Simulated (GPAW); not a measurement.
**GaS (R-3m): changed settings of a GW run in GPAW**

Aim: change inputs of a GW run on GaS (R-3m) and see what moves.

Main program and level: GPAW 26.7.0; LDA and many-body steps on it, plane waves.

### 1. Set-up

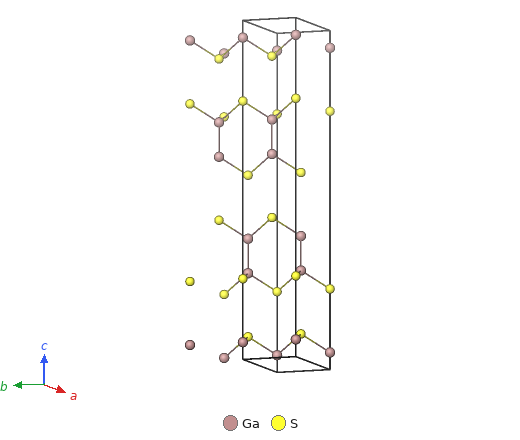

The cell as given, from a free direction (gallium pink, sulfur yellow). 1×2×1 cells are drawn. This picture shows the conventional cell, with its axes. Bonds to atoms that aren't drawn are left out. Some periodic images of atoms are drawn too.

Structure file:

```cif
data_structure
_symmetry_space_group_name_H-M 'P 1'
_symmetry_Int_Tables_number 1
_cell_length_a 8.2558
_cell_length_b 8.2558
_cell_length_c 8.2558
_cell_angle_alpha 25.213
_cell_angle_beta 25.213
_cell_angle_gamma 25.213
_cell_volume 89.85
loop_
_atom_site_label
_atom_site_type_symbol
_atom_site_fract_x
_atom_site_fract_y
_atom_site_fract_z
_atom_site_occupancy
Ga1 Ga 0.94918 0.94918 0.94918 1
Ga2 Ga 0.05082 0.05082 0.05082 1
S3 S 0.23805 0.23805 0.23805 1
S4 S 0.76195 0.76195 0.76195 1
```

The cell and positions are those that the Materials Project relaxed with its own functionals (PBE, PBE+U or r2SCAN), kept fixed.

### 2. Base

This step: GPAW 26.7.0; G0W0 on LDA, plane waves, PAW.

G0W0 replaces the xc potential by the self-energy, built once from these orbitals. Only a window of levels is corrected, while the sums run over the empty bands that the input names.

run.py

```python
import json
import numpy as np
from gpaw.mpi import world
from gpaw.response.g0w0 import G0W0

gw = G0W0('full.gpw',
    filename='gw',
    kpts=[0, 12],
    bands=(7, 11),
    ecut=39,
    nbands=49,
    integrate_gamma='WS',
    ppa=True)
gw.calculate()
res = {mode: {k: v for k, v in r.items() if k != 'sigma_eskwn'}
       for mode, r in gw.all_results.items()}

if world.rank == 0:
    with open('result.json', 'w') as f:
        json.dump(res, f, default=lambda x: x.tolist())
```

Started as:

```
> mpirun -n 4 gpaw python run.py
```

Numbers of over 12 decimals in the logs are rounded to 6 here.

Output:

```text
Using integrator: PointIntegrator
FrequencyGridDescriptor(from 0.000+0.000j to 0.000+27.211j eV, 2 points)
Nonperiodic BCs:  [False False False]
Using integrator: PointIntegrator
FrequencyGridDescriptor(from 0.000+0.000j to 0.000+27.211j eV, 2 points)
Nonperiodic BCs:  [False False False]
  ___  _ _ _
 |   || | | |
 | | || | | |
 |__ ||_____|
 |___|

BZ k-points: Symmetries present (total): 12

  [... matrices ...]
64 k-points: 4 x 4 x 4 Monkhorst-Pack grid + [1/8,1/8,1/8]
13 k-points in the irreducible part of the Brillouin zone
       k-points in crystal coordinates                weights
   0:     0.00000000    0.00000000    0.00000000          1/64
   1:     0.25000000    0.00000000   -0.25000000          6/64
   2:     0.25000000    0.00000000    0.00000000          6/64
   3:     0.25000000    0.25000000   -0.25000000          6/64
   4:     0.25000000    0.25000000    0.00000000          6/64
   5:     0.25000000    0.25000000    0.25000000          2/64
   6:     0.50000000    0.00000000    0.00000000          3/64
   7:     0.50000000    0.25000000   -0.25000000          6/64
   8:     0.50000000    0.25000000    0.00000000         12/64
   9:     0.50000000    0.25000000    0.25000000          6/64
          ...
  12:     0.50000000    0.50000000    0.50000000          1/64

Distributing spins, k-points and bands (1 x 2 x 4) over 4 processes
Number of blocks: 1

Quasi particle states:
k-points (IBZ indices): [0, 12]
Band range: (7, 11)
  [... matrices ...]
Computational parameters:
Plane wave cut-off: 39 eV
Number of bands: 49
Coulomb cutoff: None
Broadening: 0.1 eV

fxc modes: GW
Kernel: RPA
Using Godby-Needs plasmon-pole approximation:
  Fitting energy: i*E0, E0 = 1.000 Hartree
Summing all q:

Calculating screened Coulomb potential
No Coulomb truncation
FrequencyGridDescriptor(from 0.000+0.000j to 0.000+27.211j eV, 2 points)
Removing empty qpoint cache files...

Calculating chi0 body with:
    Ground state adapter containing:
    Number of spins: 1
    Number of kpoints: 64
    Number of irreducible kpoints: 13
    Number of completely occupied states: 9
    Number of partially occupied states: 9
    Occupied states memory: 10.174438 M / cpu

    Linear response parametrization:
    q_c: [0.0, 0.0, 0.0]
    Number of frequency points: 2
    Planewave cutoff: 39.0
    Number of bands: 49
    Number of planewaves: 45
    Broadening (eta): 1e-06
    comm.size: 4
    kncomm.size: 4
    blockcomm.size: 1

    Memory estimate of potentially large arrays:
        chi0_wGG: 0.061798 M / cpu
Integrating chi0 body.

Symmetries of q_c:
    Direct symmetries (Uq -> q): 12
    Indirect symmetries (TUq -> q): 0
In total 12 allowed symmetries.

  [... matrices ...]
13 groups of equivalent kpoints. 79.6875% reduction.

Integral kind: response function
Integrating chi0 head and wings.

Symmetries of q_c:
    Direct symmetries (Uq -> q): 12
    Indirect symmetries (TUq -> q): 0
In total 12 allowed symmetries.

  [... matrices ...]
13 groups of equivalent kpoints. 79.6875% reduction.

Integral kind: response function wings

Calculating chi0 body with:
    Ground state adapter containing:
    Number of spins: 1
    Number of kpoints: 64
    Number of irreducible kpoints: 13
    Number of completely occupied states: 9
    Number of partially occupied states: 9
    Occupied states memory: 10.174438 M / cpu

    Linear response parametrization:
[... the further q-points ...]

Results:
f:      Occupation numbers
eps:     KS-eigenvalues [eV]
vxc:     KS vxc [eV]
exx:     Exact exchange [eV]
sigma:   Self-energies [eV]
dsigma:  Self-energy derivatives
Z:       Renormalization factors
qp:      QP-energies [eV]

k-point 0 (0): (0.000, 0.000, 0.000)                GW
band       f     eps     vxc     exx   sigma  dsigma       Z      qp
                                                                   GW
   7   1.000   2.240 -16.191 -18.693   2.603  -0.276   0.784   2.320
   8   1.000   2.521 -13.489 -15.607   2.045  -0.267   0.790   2.464
   9   0.000   5.747 -15.243 -10.347  -2.959  -0.244   0.804   7.304
  10   0.000   6.622 -13.994  -8.893  -3.218  -0.232   0.811   8.150

k-point 1 (12): (0.500, 0.500, 0.500)                GW
band       f     eps     vxc     exx   sigma  dsigma       Z      qp
                                                                   GW
   7   1.000   2.297 -16.269 -18.743   2.590  -0.276   0.784   2.388
   8   1.000   3.738 -15.431 -17.160   1.934  -0.266   0.790   3.900
   9   0.000   5.200 -14.894 -10.201  -2.860  -0.235   0.809   6.683
  10   0.000   6.498 -13.784  -8.683  -3.235  -0.232   0.812   8.013
```

The job ended after 82 s (4 MPI ranks of Arm Neoverse V1, shared host; peak memory 2.1 GiB).

This step gave:

```yaml
g0w0_gap_on_the_points_computed: 2.783 eV
least_direct_g0w0_gap_on_the_computed_points: 2.783 eV
z_at_the_valence_top: 0.7901
z_at_the_conduction_bottom: 0.8094
starting_gap_on_the_mesh: 1.462 eV
k_of_the_valence_top: 0.5, 0.5, 0.5
k_of_the_conduction_bottom: 0.5, 0.5, 0.5
```

The gap on the mesh goes from 1.46 eV to 2.78 eV, a correction of +1.32 eV.

### 3. Fit frequency of the plasmon pole

Edit run.py of step 2 so:

```diff
@@ -9,6 +9,7 @@
     bands=(7, 11),
-    ecut=39,
-    nbands=49,
+    ecut=52,
+    nbands=76,
     integrate_gamma='WS',
-    ppa=True)
+    ppa=True,
+    E0=5.0)
 gw.calculate()
```

Started as:

```
> mpirun -n 4 gpaw python run.py
```

Output:

```text
Using integrator: PointIntegrator
FrequencyGridDescriptor(from 0.000+0.000j to 0.000+5.000j eV, 2 points)
Nonperiodic BCs:  [False False False]
Using integrator: PointIntegrator
FrequencyGridDescriptor(from 0.000+0.000j to 0.000+5.000j eV, 2 points)
Nonperiodic BCs:  [False False False]
  ___  _ _ _
 |   || | | |
 | | || | | |
 |__ ||_____|
 |___|

BZ k-points: Symmetries present (total): 12

  [... matrices ...]
64 k-points: 4 x 4 x 4 Monkhorst-Pack grid + [1/8,1/8,1/8]
13 k-points in the irreducible part of the Brillouin zone
       k-points in crystal coordinates                weights
   0:     0.00000000    0.00000000    0.00000000          1/64
   1:     0.25000000    0.00000000   -0.25000000          6/64
   2:     0.25000000    0.00000000    0.00000000          6/64
[...]
9:     0.50000000    0.25000000    0.25000000          6/64
          ...
  12:     0.50000000    0.50000000    0.50000000          1/64

Distributing spins, k-points and bands (1 x 2 x 4) over 4 processes
Number of blocks: 1

Quasi particle states:
k-points (IBZ indices): [0, 12]
Band range: (7, 11)
  [... matrices ...]
Computational parameters:
Plane wave cut-off: 52 eV
Number of bands: 76
Coulomb cutoff: None
Broadening: 0.1 eV

fxc modes: GW
Kernel: RPA
Using Godby-Needs plasmon-pole approximation:
  Fitting energy: i*E0, E0 = 0.184 Hartree
Summing all q:

Calculating screened Coulomb potential
No Coulomb truncation
FrequencyGridDescriptor(from 0.000+0.000j to 0.000+5.000j eV, 2 points)
Removing empty qpoint cache files...

Calculating chi0 body with:
    Ground state adapter containing:
    Number of spins: 1
    Number of kpoints: 64
    Number of irreducible kpoints: 13
    Number of completely occupied states: 9
    Number of partially occupied states: 9
[...]
Number of frequency points: 2
    Planewave cutoff: 52.0
    Number of bands: 76
    Number of planewaves: 75
    Broadening (eta): 1e-06
    comm.size: 4
    kncomm.size: 4
    blockcomm.size: 1

    Memory estimate of potentially large arrays:
        chi0_wGG: 0.171661 M / cpu
Integrating chi0 body.

Symmetries of q_c:
    Direct symmetries (Uq -> q): 12
    Indirect symmetries (TUq -> q): 0
In total 12 allowed symmetries.

  [... matrices ...]
13 groups of equivalent kpoints. 79.6875% reduction.

Integral kind: response function
Integrating chi0 head and wings.

Symmetries of q_c:
    Direct symmetries (Uq -> q): 12
    Indirect symmetries (TUq -> q): 0
In total 12 allowed symmetries.

  [... matrices ...]
13 groups of equivalent kpoints. 79.6875% reduction.

Integral kind: response function wings

Calculating chi0 body with:
    Ground state adapter containing:
    Number of spins: 1
    Number of kpoints: 64
    Number of irreducible kpoints: 13
    Number of completely occupied states: 9
    Number of partially occupied states: 9
    Occupied states memory: 10.174438 M / cpu

    Linear response parametrization:
[... the further q-points ...]

Results:
f:      Occupation numbers
eps:     KS-eigenvalues [eV]
vxc:     KS vxc [eV]
exx:     Exact exchange [eV]
sigma:   Self-energies [eV]
dsigma:  Self-energy derivatives
Z:       Renormalization factors
qp:      QP-energies [eV]

k-point 0 (0): (0.000, 0.000, 0.000)                GW
band       f     eps     vxc     exx   sigma  dsigma       Z      qp
                                                                   GW
   7   1.000   2.240 -16.191 -18.693   2.461  -0.326   0.754   2.209
   8   1.000   2.521 -13.489 -15.607   1.998  -0.317   0.760   2.430
   9   0.000   5.747 -15.243 -10.347  -3.053  -0.291   0.775   7.175
[...]
k-point 1 (12): (0.500, 0.500, 0.500)                GW
band       f     eps     vxc     exx   sigma  dsigma       Z      qp
                                                                   GW
[...]
9   0.000   5.200 -14.894 -10.201  -2.901  -0.279   0.782   6.600
  10   0.000   6.498 -13.784  -8.683  -3.325  -0.277   0.783   7.888
```

Wall time 2.2 min (4 MPI ranks); peak memory 2.1 GiB.

This step gave:

```
G0W0 gap on the points computed              : 2.819 eV
least direct G0W0 gap on the computed points : 2.819 eV
Z at the valence top                         : 0.7607
Z at the conduction bottom                   : 0.7817
starting gap on the mesh                     : 1.462 eV
k of the valence top                         : 0.5, 0.5, 0.5
k of the conduction bottom                   : 0.5, 0.5, 0.5
```

Against G0W0 in GPAW (4×4×4 mesh, 49 bands, screening to 39 eV, Godby-Needs plasmon pole), the gap moves by +0.035 eV.

### 4. Correction for sheets without truncation

Edit run.py of step 3 so:

```diff
@@ -11,5 +11,5 @@
     nbands=76,
-    integrate_gamma='WS',
+    integrate_gamma='sphere',
     ppa=True,
-    E0=5.0)
+    q0_correction=True)
 gw.calculate()
```

Started as:

```
> mpirun -n 4 gpaw python run.py
```

Output:

```text
Using integrator: PointIntegrator
FrequencyGridDescriptor(from 0.000+0.000j to 0.000+27.211j eV, 2 points)
Nonperiodic BCs:  [False False False]
Using integrator: PointIntegrator
FrequencyGridDescriptor(from 0.000+0.000j to 0.000+27.211j eV, 2 points)
Nonperiodic BCs:  [False False False]

--- the script ended with ---
AssertionError
```

Run time: 12 s. Hardware: 4 MPI ranks; peak memory 0.79 GiB.

The run stopped with an error after 12 s.

The fault put into this input: correction for sheets without truncation.

### 5. Side by side

Times are wall times on 4 MPI ranks of Arm Neoverse V1, shared host, good to a factor of about two.

| run | mesh | bands | screening cutoff (eV) | DFT gap (eV) | gap on the mesh (eV) | direct (eV) | time |
| --- | --- | --- | --- | --- | --- | --- | --- |
| base | 4×4×4 | 49 | 39 | 1.462 | 2.783 | 2.783 | 82 s |
| fit frequency of the plasmon pole | 4×4×4 | 76 | 52 | 1.462 | 2.819 | 2.819 | 2.2 min |

### 6. Outcome

| Quantity | Value |
| --- | --- |
| base | 2.783 eV |
| fit frequency of the plasmon pole | 2.819 eV |
| known limits | not at the basis limit; no spin-orbit coupling |

In words: Fit frequency of the plasmon pole: +0.035 eV against base (keys changed: ecut_chi, nbands and E0; the shift is their joint effect). Bands and cutoff are finite, so the gap is not at the basis limit. The miss can reach some tenths of an eV and take either sign; the mesh is an error of its own. These stock PAW sets were not made for GW; the filled d or f shell of Ga lies in the frozen core, which bears on start and correction. In the G0W0 runs levels were corrected at 2 k points alone, so a gap called «on the mesh» is the least over those, and an edge elsewhere would be missed. The many-body steps are scalar-relativistic: spin-orbit coupling is not in them.

[Paths, hosts, dates, memory and timing lines, banners, echoed tables and standing remarks are left out of the program output.]

[Logs are printed without paths, hosts, clocks, repeated set-up lines and the standing remarks that a program may print on its own settings, such as how far it seeks lower states.]

[Runs of the session that timed out or met a known fault of the program may be left out.]

[Hosts, paths, dates, database ids (printed as entryN), source tags and the programs' standing remarks are cut or masked in the printed files.]
